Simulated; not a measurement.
# Settings and their price: cubic perovskite-type KMgH3, displaced supercell (135 atoms)

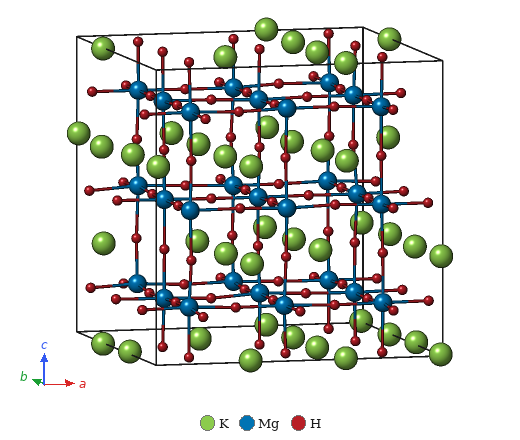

The cell (potassium green, magnesium blue, hydrogen red). Some periodic images of atoms are drawn too.

The cell holds 135 atoms: 27 K, 27 Mg and 81 H. Cell: a = 12.075 Å, b = 12.075 Å, c = 12.075 Å, α = 90.0°, β = 90.0°, γ = 90.0°. It derives from KMgH3 (cubic perovskite-type), repeated 3×3×3. Cubic perovskite-type KMgH3 (cell 4.025, 4.025, 4.025, 90, 90, 90), 3 x 3 x 3 conventional cells; every coordinate displaced by a Gaussian of 0.05 Å.

Geometry: as built.

Reference run: Kohn-Sham DFT, PBE, PAW (set soft_2), plane waves, cutoff 420 eV, Γ point, fixed occupations.

| Property | Result |
| --- | --- |
| r.m.s. force component | 0.1991 eV/Å |
| pressure | 0.171 GPa |
| gap (highest filled to lowest empty level) | 3.484 eV |
| SCF cycles | 7 |
| time | 5.2 s on 8 threads of AMD EPYC 9R45, shared host |

Q: Estimate how much each variant changes the results, and its time and memory.
- cutoff 250 eV
- support functions high
- charge +1 (smearing 0.025 eV, spin polarised)
- functional revPBE
- scf.n_extra_bands = 32

Each row is set against the plane-wave reference (Kohn-Sham DFT, PBE, PAW (set soft_2), plane waves; r.m.s. force component 0.199 eV/Å). Energies are set beside the reference only for runs with its functional, potentials and electron count. The program adds a Pulay correction for the finite basis to its stress, so pressure follows the cutoff otherwise than in a code without one. Times are for 8 threads of AMD EPYC 9R45, shared host. The reference's time includes grids, which some other runs skip.

```
                                          run  Δ force, r.m.s. (meV/Å)  share of r.m.s. force (%)  Δ energy (meV/atom)  Δ pressure (GPa)  Δ gap (eV)  cycles   time  host memory (GiB)
                                    reference                        -                          -                    -                 -           -       7  5.2 s                2.4
                                cutoff 250 eV                     3.20                       1.61                  100             0.260     -0.0107       7  2.7 s                1.3
                       support functions high                    0.158                     0.0792                -1.24           -0.0074     -4.0e-4      13   60 s                5.5
charge +1 (smearing 0.025 eV, spin polarised)                     14.9                       7.46                    -                 -           -      18   12 s                4.0
                            functional revPBE                     4.65                       2.33                    -              1.40       0.145       7  4.9 s                2.4
                       scf.n_extra_bands = 32                    0.003                     0.0016                    0                 0           0       6    4 s                2.0
```

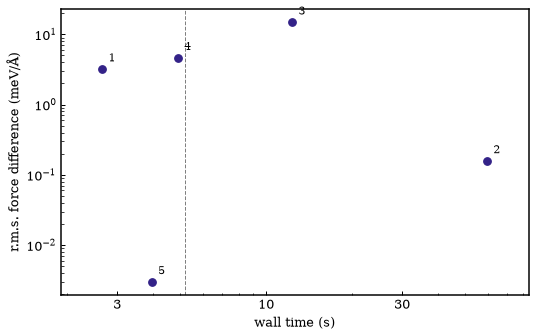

Force difference from the reference against wall time; the dashed line marks the reference's time. Points: 1 cutoff 250 eV; 2 support functions high; 3 charge +1 (smearing 0.025 eV, spin polarised); 4 functional revPBE; 5 scf.n_extra_bands = 32.

The change to functional revPBE moves the forces by 4.6 meV/Å r.m.s. (2.3 %). Among numerical settings the force difference runs from 0.003 meV/Å (scf.n_extra_bands = 32) to 3.2 meV/Å (cutoff 250 eV). At 135 atoms the run with support functions high takes roughly 11 times the time of plane waves (whose run also made extra analyses, so the like-for-like ratio is larger), in 13 SCF cycles against 7. Differences between support functions and plane waves include what basis error the plane-wave run still has. 

[Logs are printed without paths, hosts, clocks, repeated set-up lines and the standing remarks that a program may print on its own settings, such as how far it seeks lower states.]

[Hosts, paths, dates, database ids (printed as entryN), source tags and the programs' standing remarks are cut or masked in the printed files.]
